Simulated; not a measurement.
# Magnetic order in a calculation of CrWN₂

CrWN₂, trigonal, space group R3m (No. 160). Collinear spins, LDA+U. Red arrows stand for moments up, blue ones for moments down; the arrows' direction in space is only a way to draw them. Other atoms are drawn small. Thin lines mark a cell that repeats in the calculation.

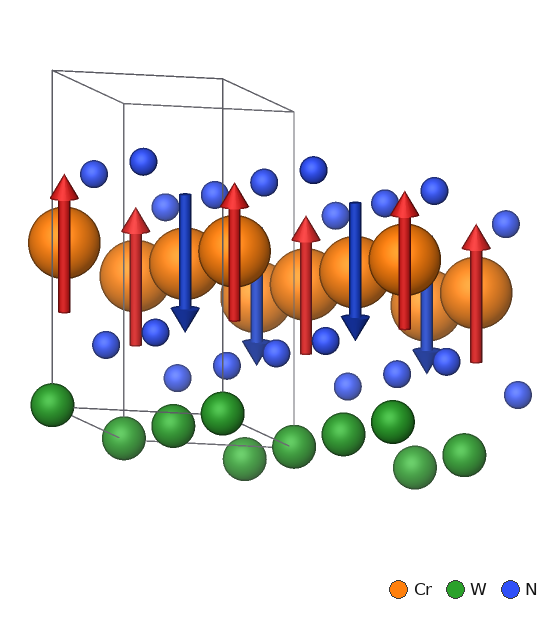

The Cr atoms carry 2.81 μB each, as the program attributes them to the atoms. Counted once each, as many moments point up as down, so the order is antiferromagnetic; the picture shows some atoms more than once. Seen from any one Cr atom, of the 6 Cr at 2.86 Å, 2 are parallel and 4 antiparallel; of the 6 Cr at 4.95 Å, 2 are parallel and 4 antiparallel; of the 6 Cr at 5.58 Å, 2 are parallel and 4 antiparallel. One run doesn't tell whether another order has a lower energy.

Cost of the run (SCF, LDA+U, spin-polarised, CrWN2, 8 atoms, k-mesh 12×6×12, cutoff 420 eV): 92 s of wall time on 2 threads of Arm Neoverse V2, shared host.
